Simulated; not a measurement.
# SiH3 (doublet): correlated methods under varied settings at distance H1–H2 along a hydrogen transfer = 0.793 Å

Aim: run SiH3 (doublet) at one geometry under a spread of methods and options, and see what each costs and gives.

Computed with an electronic-structure code, Gaussian basis. Level: the settings change from run to run.

10 further runs of the same task are left out: 1 for a mislabelled method, 7 that didn't finish, 2 set aside as unsound or not needed.

**1. The system**

The geometry derives from fragments relaxed apart (PBE0/def2-TZVP) and kept rigid, so it is no stationary point. A hydrogen atom is moved between rigid fragments.

4 atoms, charge 0, spin multiplicity 2.

Atoms are counted from 1 here; the program's logs count them from 0.

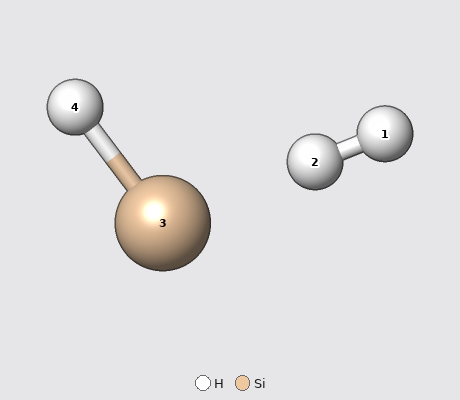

The geometry (hydrogen white, silicon light orange); atoms are numbered from 1 in the order of the file.

**2. CCSD on ROHF/6-31G**

in.yaml reads:

```yaml
crystal:
  periodic: [false, false, false]
  atoms:
    - {symbol: H, position_ang: [-2.398983, 0.047936, 0.000000]}
    - {symbol: H, position_ang: [-1.605983, 0.047936, 0.000000]}
    - {symbol: Si, position_ang: [0.125017, 0.047936, 0.000000]}
    - {symbol: H, position_ang: [0.521452, -1.431577, 0.000000]}
basis:
  gaussian: {orbitals: 6-31G}
magnetization: {spin_polarized: false, initial_magnetization: 1}
correlation: {method: ccsd, electrons: outside_noble_gas}
```

On the command line:

```console
> dft run in.yaml --threads 1 --pin off --events-out ev --progress --plain --max-ram 2393MiB
```

Standard output, cut to the lines that bear on the results:

```text
Functional definition: HF
  name "HF"
  cite "Fock, Z. Phys. 61, 126 (1930) doi:10.1007/BF01340294"
  parent pbe
[...]
236 factors; integrals over basis functions are off by at most 8.6e-4 eV
[...]
mean field -7904.60042273 eV, -290.4887076048 hartree, gradient 1.1e-6 eV, S^2 0.750000; 7 other end points of the search recorded, 0 dependent functions left out
[...]
determinant -7904.60042273 eV, -290.4887076048 hartree, with singles and doubles -7906.65646543 eV, -290.5642657802 hartree
determinant -7903.81691738 eV, -290.4599143141 hartree, with singles and doubles -7905.91868392 eV, -290.5371528099 hartree
determinant -7901.44893560 eV, -290.3728925887 hartree, with singles and doubles -7903.53506671 eV, -290.4495564933 hartree
5 core orbitals not correlated: weight in the atoms' cores, before any rotation towards them, 1.000 or more for the frozen orbitals, at most 0.000 for the correlated occupied ones
reference -7904.60042273 eV, -290.4887076048 hartree; 4, 3 occupied and 10, 11 virtual orbitals, 236 factors
second order -1.41066663 eV of doubles, -0.02321536 eV of singles
cycle   1  -2.05596293 eV  change    8.0e-5 eV  update   6.2e-4
[...]
cycle   7  -2.05598523 eV  change   -1.8e-7 eV  update   7.4e-6
Total energy: -7906.65640796 eV, -290.5642636683 hartree
```

Run time: 0.42 s. Hardware: 1 thread of Arm Neoverse V1, shared host.

From the report: correlation -2.0560 eV; T1 0.017; largest double amplitude 0.09.

**3. CISD/cc-pVTZ**

Edit in.yaml of step 2 so:

```diff
@@ -8,4 +8,5 @@
 basis:
-  gaussian: {orbitals: 6-31G}
+  gaussian: {orbitals: cc-pVTZ}
 magnetization: {spin_polarized: false, initial_magnetization: 1}
-correlation: {method: ccsd, electrons: outside_noble_gas}
+correlation: {active_space: {ras: {orbitals: [3, 1, 67], electrons: 7, max_holes: 2, max_particles: 2}, fixed_orbitals: true}}
+scf: {lower_state_search: full}
```

Launched as before.

Standard output:

```text
Functional definition: HF
  name "HF"
  cite "Fock, Z. Phys. 61, 126 (1930) doi:10.1007/BF01340294"
  parent pbe
  exchange = exact_x
  correlation = 0
427 factors; integrals over basis functions are off by at most 1.3e-3 eV
mean field evaluation 1: about -7905.4188 eV, gradient 9.0e0 eV
mean field evaluation 2: about -7905.4200 eV, gradient 9.0e0 eV
mean field evaluation 4: about -7905.9740 eV, gradient 5.8e-1 eV
mean field evaluation 8: about -7905.9758 eV, gradient 7.5e-4 eV
mean field evaluation 16: about -7905.2505 eV, gradient 1.6e-6 eV
mean field evaluation 32: about -7905.9088 eV, gradient 1.3e0 eV
mean field evaluation 64: about -7904.1895 eV, gradient 9.2e0 eV
mean field -7905.97578611 eV, -290.5392512768 hartree, gradient 2.9e-6 eV, S^2 0.750000; 9 other end points of the search recorded, 0 dependent functions left out
reference -7905.97578611 eV, -290.5392512768 hartree; 9, 8 occupied and 67, 68 virtual orbitals, 427 factors
state -7910.05159958 eV, -290.6890346591 hartree
Total energy: -7910.05159958 eV, -290.6890346591 hartree
```

Wall time 4.1 s (1 thread of Arm Neoverse V1, shared host).

From the report: 58,741 determinants.

**4. NEVPT2(3,8)/cc-pVDZ**

in.yaml reads:

```yaml
crystal:
  periodic: [false, false, false]
  atoms:
    - {symbol: H, position_ang: [-2.398983, 0.047936, 0.000000]}
    - {symbol: H, position_ang: [-1.605983, 0.047936, 0.000000]}
    - {symbol: Si, position_ang: [0.125017, 0.047936, 0.000000]}
    - {symbol: H, position_ang: [0.521452, -1.431577, 0.000000]}
basis:
  gaussian: {orbitals: cc-pVDZ}
magnetization: {spin_polarized: false, initial_magnetization: 1}
correlation: {method: sc_nevpt2, electrons: outside_noble_gas, active_space: {window: {electrons: 3, orbitals: 8}}}
```

The command is unchanged.

Standard output:

```text
Functional definition: HF
  name "HF"
  cite "Fock, Z. Phys. 61, 126 (1930) doi:10.1007/BF01340294"
  parent pbe
  exchange = exact_x
  correlation = 0
314 factors; integrals over basis functions are off by at most 1.2e-3 eV
mean field evaluation 1: about -7905.1220 eV, gradient 8.8e0 eV
mean field evaluation 2: about -7905.1229 eV, gradient 8.8e0 eV
mean field evaluation 4: about -7905.6234 eV, gradient 4.4e-1 eV
mean field evaluation 8: about -7905.6250 eV, gradient 3.5e-4 eV
mean field evaluation 16: about -7904.8937 eV, gradient 1.5e-5 eV
mean field evaluation 32: about -7904.8937 eV, gradient 9.3e-3 eV
mean field -7905.62504551 eV, -290.5263617974 hartree, gradient 1.4e-6 eV, S^2 0.750000; 6 other end points of the search recorded, 0 dependent functions left out
reference -7905.62504551 eV, -290.5263617974 hartree; 9, 8 occupied and 24, 25 virtual orbitals, 314 factors
state -7906.85355974 eV, -290.5715088625 hartree
state -7906.85355974 eV, -290.5715088625 hartree; corrected -7908.72086396 eV, -290.6401310272 hartree
Total energy: -7908.72086396 eV, -290.6401310272 hartree
```

It took 2 s on 1 thread of Arm Neoverse V1, shared host.

From the report: 224 determinants; active occupations 1.92, 0.99, 0.05, 0.02, 0.01, 0.01, 0.01, 0.00.

**5. NEVPT4(SD)(7,6)/STO-3G**

Edit in.yaml of step 4 so:

```diff
@@ -8,4 +8,5 @@
 basis:
-  gaussian: {orbitals: cc-pVDZ}
+  gaussian: {orbitals: STO-3G}
 magnetization: {spin_polarized: false, initial_magnetization: 1}
-correlation: {method: sc_nevpt2, electrons: outside_noble_gas, active_space: {window: {electrons: 3, orbitals: 8}}}
+correlation: {method: fic_nevpt4_sd, electrons: valence, active_space: {window: {electrons: 7, orbitals: 6}, states: [{multiplicity: 2, weights: [1, 1, 0.5, 1]}], root: 1}}
+accuracy: high
```

Same command.

Standard output, cut to the lines that bear on the results:

```text
Functional definition: HF
  name "HF"
  cite "Fock, Z. Phys. 61, 126 (1930) doi:10.1007/BF01340294"
  parent pbe
[...]
180 factors; integrals over basis functions are off by at most 1.7e-8 eV
[...]
mean field -7813.56906682 eV, -287.1433669783 hartree, gradient 1.2e-8 eV, S^2 0.750000; 6 other end points of the search recorded, 0 dependent functions left out
reference -7813.56906682 eV, -287.1433669783 hartree; 9, 8 occupied and 3, 4 virtual orbitals, 180 factors
state -7814.57991081 eV, -287.1805148097 hartree
state -7814.23881956 eV, -287.1679799376 hartree
state -7809.89035680 eV, -287.0081768784 hartree
state -7809.57899106 eV, -286.9967343986 hartree
state -7814.57991081 eV, -287.1805148097 hartree; corrected -7815.11134270 eV, -287.2000445714 hartree
state -7814.23881956 eV, -287.1679799376 hartree; corrected -7814.77274253 eV, -287.1876012447 hartree
[...]
state -7809.64908420 eV, -286.9993102741 hartree
state -7814.53800131 eV, -287.1789746640 hartree; corrected -7815.13093427 eV, -287.2007645485 hartree
state -7814.17966825 eV, -287.1658061671 hartree; corrected -7814.79070781 eV, -287.1882614567 hartree
state -7809.83464315 eV, -287.0061294399 hartree; corrected -7810.52730232 eV, -287.0315841948 hartree
state -7809.64908420 eV, -286.9993102741 hartree; corrected -7810.23620140 eV, -287.0208864333 hartree
state -7814.53800131 eV, -287.1789746640 hartree; corrected -7815.13093427 eV, -287.2007645485 hartree
state -7814.17966825 eV, -287.1658061671 hartree; corrected -7814.79070781 eV, -287.1882614567 hartree
state -7809.83464315 eV, -287.0061294399 hartree; corrected -7810.52730232 eV, -287.0315841948 hartree
state -7809.64908420 eV, -286.9993102741 hartree; corrected -7810.23620140 eV, -287.0208864333 hartree
WARN: the results are in doubt because another end's mean lies 0.017 eV lower, and its corrected mean 0.012 eV higher
Total energy: -7814.79070781 eV, -287.1882614567 hartree
In doubt: another end's mean lies 0.017 eV lower, and its corrected mean 0.012 eV higher
```

Wall time 1.6 s (1 thread of Arm Neoverse V1, shared host).

From the report: 150 determinants; active occupations (of the averaged states) 2.00, 1.97, 1.54, 0.87, 0.58, 0.04. Mind the lines of doubt at the end of the log.

**6. CASSCF(3,10)/def2-SVP**

in.yaml reads:

```yaml
crystal:
  periodic: [false, false, false]
  atoms:
    - {symbol: H, position_ang: [-2.398983, 0.047936, 0.000000]}
    - {symbol: H, position_ang: [-1.605983, 0.047936, 0.000000]}
    - {symbol: Si, position_ang: [0.125017, 0.047936, 0.000000]}
    - {symbol: H, position_ang: [0.521452, -1.431577, 0.000000]}
basis:
  gaussian: {orbitals: def2-SVP, point_charges: [{charge: 1.00, position_ang: [5.040, -0.593, -0.061]}]}
magnetization: {spin_polarized: false, initial_magnetization: 1}
correlation: {active_space: {window: {electrons: 3, orbitals: 10}}}
```

The command is unchanged.

Standard output:

```text
Functional definition: HF
  name "HF"
  cite "Fock, Z. Phys. 61, 126 (1930) doi:10.1007/BF01340294"
  parent pbe
  exchange = exact_x
  correlation = 0
323 factors; integrals over basis functions are off by at most 1.4e-3 eV
mean field evaluation 1: about -7902.5493 eV, gradient 9.4e0 eV
mean field evaluation 2: about -7902.5492 eV, gradient 9.4e0 eV
mean field evaluation 4: about -7903.0889 eV, gradient 4.9e-1 eV
mean field evaluation 8: about -7903.0910 eV, gradient 6.2e-5 eV
mean field evaluation 16: about -7903.0320 eV, gradient 1.1e0 eV
mean field -7903.09096371 eV, -290.4332360090 hartree, gradient 1.9e-6 eV, S^2 0.750000; 4 other end points of the search recorded, 0 dependent functions left out
reference -7903.09096371 eV, -290.4332360090 hartree; 9, 8 occupied and 24, 25 virtual orbitals, 323 factors
state -7904.35230442 eV, -290.4795894251 hartree
Total energy: -7904.35230442 eV, -290.4795894251 hartree
```

Wall time 2.4 s (1 thread of Arm Neoverse V1, shared host).

From the report: 450 determinants; active occupations 1.92, 0.99, 0.04, 0.02, 0.01, 0.01, 0.01, 0.00, 0.00, 0.00.

**7. MP2 on ROHF/def2-mTZVP**

Edit in.yaml of step 6 so:

```diff
@@ -8,4 +8,6 @@
 basis:
-  gaussian: {orbitals: def2-SVP, point_charges: [{charge: 1.00, position_ang: [5.040, -0.593, -0.061]}]}
+  gaussian: {orbitals: def2-mTZVP}
 magnetization: {spin_polarized: false, initial_magnetization: 1}
-correlation: {active_space: {window: {electrons: 3, orbitals: 10}}}
+correlation: {method: mp2, electrons: valence}
+accuracy: high
+output: {forces: true}
```

Launched as before.

Standard output, cut to the lines that bear on the results:

```text
Functional definition: HF
  name "HF"
  cite "Fock, Z. Phys. 61, 126 (1930) doi:10.1007/BF01340294"
  parent pbe
[...]
525 factors; integrals over basis functions are off by at most 3.8e-9 eV
[...]
mean field -7905.58014136 eV, -290.5247116004 hartree, gradient 1.6e-8 eV, S^2 0.750000; 6 other end points of the search recorded, 0 dependent functions left out
[...]
5 core orbitals not correlated: weight in the atoms' cores, before any rotation towards them, 1.000 or more for the frozen orbitals, at most 0.000 for the correlated occupied ones
reference -7905.58014136 eV, -290.5247116004 hartree; 4, 3 occupied and 22, 23 virtual orbitals, 525 factors
second order -2.11259103 eV of doubles, -0.05522775 eV of singles
[...]
Total energy: -7907.74796015 eV, -290.6043774713 hartree
Atom 0 at    -2.398983     0.047936     0.000000 Å, force     0.984256    -0.315600     0.000000 eV/Å
Atom 1 at    -1.605983     0.047936     0.000000 Å, force    -2.554677     0.092799    -0.000000 eV/Å
Atom 2 at     0.125017     0.047936     0.000000 Å, force     2.004372     0.207420    -0.000000 eV/Å
Atom 3 at     0.521452    -1.431577     0.000000 Å, force    -0.433951     0.015381     0.000000 eV/Å
Dipole moment:    -0.276261    -0.054965     0.000000 e Å
```

Wall time 0.63 s (1 thread of Arm Neoverse V1, shared host).

**8. CISD/pcseg-2**

Edit in.yaml of step 7 so:

```diff
@@ -8,6 +8,4 @@
 basis:
-  gaussian: {orbitals: def2-mTZVP}
+  gaussian: {orbitals: pcseg-2}
 magnetization: {spin_polarized: false, initial_magnetization: 1}
-correlation: {method: mp2, electrons: valence}
-accuracy: high
-output: {forces: true}
+correlation: {active_space: {ras: {orbitals: [3, 1, 67], electrons: 7, max_holes: 2, max_particles: 2}, fixed_orbitals: true}}
```

Same command.

Standard output:

```text
Functional definition: HF
  name "HF"
  cite "Fock, Z. Phys. 61, 126 (1930) doi:10.1007/BF01340294"
  parent pbe
  exchange = exact_x
  correlation = 0
444 factors; integrals over basis functions are off by at most 1.0e-3 eV
mean field evaluation 1: about -7905.2154 eV, gradient 9.0e0 eV
mean field evaluation 2: about -7905.2154 eV, gradient 9.0e0 eV
mean field evaluation 4: about -7905.7939 eV, gradient 6.3e-1 eV
mean field evaluation 8: about -7905.7955 eV, gradient 1.2e-3 eV
mean field evaluation 16: about -7905.0791 eV, gradient 1.9e-6 eV
mean field evaluation 32: about -7905.7325 eV, gradient 1.2e0 eV
mean field -7905.79548603 eV, -290.5326253708 hartree, gradient 7.6e-6 eV, S^2 0.750000; 6 other end points of the search recorded, 0 dependent functions left out
reference -7905.79548603 eV, -290.5326253708 hartree; 9, 8 occupied and 67, 68 virtual orbitals, 444 factors
state -7909.68776355 eV, -290.6756639314 hartree
Total energy: -7909.68776355 eV, -290.6756639314 hartree
```

Run time: 3.9 s. Hardware: 1 thread of Arm Neoverse V1, shared host.

From the report: 58,741 determinants.

**9. CCSDT(Q) on ROHF/def2-SVP**

Edit in.yaml of step 8 so:

```diff
@@ -8,4 +8,6 @@
 basis:
-  gaussian: {orbitals: pcseg-2}
+  gaussian: {orbitals: def2-SVP}
 magnetization: {spin_polarized: false, initial_magnetization: 1}
-correlation: {active_space: {ras: {orbitals: [3, 1, 67], electrons: 7, max_holes: 2, max_particles: 2}, fixed_orbitals: true}}
+correlation: {method: ccsdt_q, electrons: valence, diis_vectors: 1}
+accuracy: high
+output: {forces: true}
```

Launched as before.

Standard output, cut to the lines that bear on the results:

```text
Functional definition: HF
  name "HF"
  cite "Fock, Z. Phys. 61, 126 (1930) doi:10.1007/BF01340294"
  parent pbe
[...]
569 factors; integrals over basis functions are off by at most 3.8e-9 eV
[...]
mean field -7903.04291419 eV, -290.4314702217 hartree, gradient 1.2e-8 eV, S^2 0.750000; 7 other end points of the search recorded, 0 dependent functions left out
[...]
determinant -7903.04291419 eV, -290.4314702217 hartree, with singles and doubles -7906.66235805 eV, -290.5644823301 hartree
determinant -7902.31679779 eV, -290.4047859362 hartree, with singles and doubles -7906.03379436 eV, -290.5413830405 hartree
determinant -7899.70746969 eV, -290.3088948971 hartree, with singles and doubles -7903.41639335 eV, -290.4451953274 hartree
5 core orbitals not correlated: weight in the atoms' cores, before any rotation towards them, 1.000 or more for the frozen orbitals, at most 0.000 for the correlated occupied ones
reference -7903.04291419 eV, -290.4314702217 hartree; 4, 3 occupied and 24, 25 virtual orbitals, 569 factors
second order -2.72447008 eV of doubles, -0.06423900 eV of singles
cycle   1  -3.36674508 eV  change   -5.8e-1 eV  update   6.8e-2
[...]
cycle  64  -3.71182351 eV  change  -2.3e-10 eV  update  4.5e-10
perturbative correction -0.00189026 eV, -0.0000694659 hartree
[...]
Total energy: -7906.75662797 eV, -290.5679466858 hartree
Atom 0 at    -2.398983     0.047936     0.000000 Å, force     0.265109    -0.348051    -0.000000 eV/Å
Atom 1 at    -1.605983     0.047936     0.000000 Å, force    -1.708640     0.164525     0.000000 eV/Å
Atom 2 at     0.125017     0.047936     0.000000 Å, force     1.822701     0.266013     0.000000 eV/Å
Atom 3 at     0.521452    -1.431577     0.000000 Å, force    -0.379171    -0.082486    -0.000000 eV/Å
Dipole moment:    -0.247764    -0.037007     0.000000 e Å
```

Run time: 40 s. Hardware: 1 thread of Arm Neoverse V1, shared host; peak memory 0.57 GiB.

From the report: correlation -3.7137 eV; T1 0.021; largest double amplitude 0.09.

**10. All runs side by side**

Where basis and cores are those of an earlier UCCSDT(Q)/cc-pVTZ run (-7910.4333 eV), and the state is the same kind, the miss against it is given. † marks a result that the program doubts.

```csv
level,correlated,functions,energy (eV),from UCCSDT(Q) (meV),time
CCSD on ROHF/6-31G,outside noble gas,19,-7906.6564,,0.42 s
CISD/cc-pVTZ,outside noble gas,76,-7910.0516,381.7,4.1 s
"NEVPT2(3,8)/cc-pVDZ",outside noble gas,33,-7908.7209,,2 s
"NEVPT4(SD)(7,6)/STO-3G (excited root 1 of an average) †",valence,12,-7814.7907,,1.6 s
"CASSCF(3,10)/def2-SVP (beside a point charge)",,33,-7904.3523,,2.4 s
MP2 on ROHF/def2-mTZVP,valence,31,-7907.7480,,0.63 s
CISD/pcseg-2,outside noble gas,76,-7909.6878,,3.9 s
CCSDT(Q) on ROHF/def2-SVP,valence,33,-7906.7566,,40 s
```

**11. Summary of results**

| quantity | value |
| --- | --- |
| runs | 8 |
| quickest | CCSD on ROHF/6-31G, 0.42 s |
| slowest | CCSDT(Q) on ROHF/def2-SVP, 40 s |

Total energies in different bases, with other cores or another treatment of relativity can't be set against each other. CCSDT(Q) on ROHF/def2-SVP took 95 times as long as CCSD on ROHF/6-31G; the jobs differ in more than the method.
